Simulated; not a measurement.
# Single-point calculation of AlMgH2S

- system: AlMgH2S, multiplicity 2
- method: UKS PBE-D4/def2-TZVPP

The geometry comes from this level: PBE0-D4/def2-TZVP.

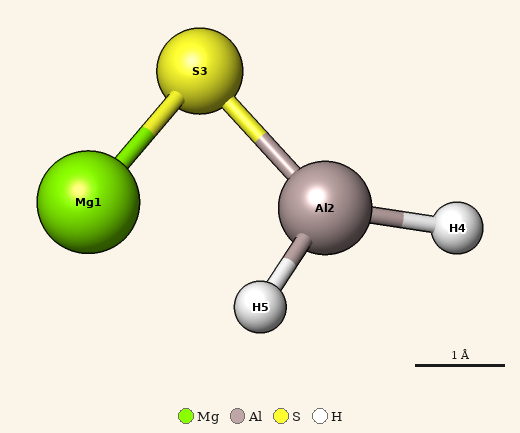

The structure (ball-and-stick view, seen at a tilt; atoms are numbered from 1 in the order of the input). Sticks mark near contacts. Bond lengths as drawn: Al–H 1.58 to 1.64 Å, Al–S 2.12 Å and Mg–S 2.38 Å.

Input:
```yaml
crystal:
  periodic: [false, false, false]
  atoms:
    - {symbol: Mg, position_ang: [-0.236726, 2.368963, 0.887913]}
    - {symbol: Al, position_ang: [-0.697665, -0.409424, 0.352990]}
    - {symbol: S, position_ang: [0.810625, 0.783122, -0.544031]}
    - {symbol: H, position_ang: [-1.113023, -1.921297, 0.203265]}
    - {symbol: H, position_ang: [-1.521755, 0.561141, 1.386877]}
basis:
  gaussian: {orbitals: def2-TZVPP}
magnetization: {spin_polarized: true, initial_magnetization: 1}
hamiltonian: {xc: pbe, dispersion: d4}
```

Launch command:
```bash
dft run in.yaml --threads 2 --pin off --events-out ev --progress --plain --max-ram 4352MiB
```

Output:
```
Functional definition: PBE
  name "PBE"
  cite "Perdew, Burke & Ernzerhof, Phys. Rev. Lett. 77, 3865 (1996) doi:10.1103/PhysRevLett.77.3865"
  parent pbe
  parameter kappa = 0.804
  parameter beta = 0.06672455060314922
  exchange = pbe_x(kappa = kappa, mu = beta*pi^2/3)
  correlation = pbe_c(beta = beta)
959 factors; their error is unknown
mean field evaluation 1: about -22895.9367 eV, gradient 2.2e1 eV
mean field evaluation 2: about -22880.5473 eV, gradient 5.0e1 eV
mean field evaluation 4: about -22899.1890 eV, gradient 4.6e0 eV
mean field evaluation 8: about -22899.3110 eV, gradient 1.2e-1 eV
mean field evaluation 16: about -22899.3111 eV, gradient 2.8e-5 eV
mean field -22899.31109888 eV, -841.5341611734 hartree, gradient 2.8e-5 eV, S^2 0.750756; 0 other end points of the search recorded, 0 dependent functions left out
reference -22899.31114373 eV, -841.5341628214 hartree; 22, 21 occupied and 122, 123 virtual orbitals, 959 factors
Total energy: -22899.42648129 eV, -841.5384013987 hartree
```

Results in brief:

| quantity | value |
| --- | --- |
| outcome | converged |
| total energy | −22899.4265 eV |
| mean-field energy | −22899.3111 eV |
| dispersion energy | −0.1153 eV |
| ⟨S²⟩ | 0.751 |
| SCF solution under orbital rotations | stable |
| hardware | 2 threads of Arm Neoverse V1, 23 GiB of memory available, shared host |
| wall time | 3 s (CPU time 5.7 s) |
| peak memory | 0.2 GiB |
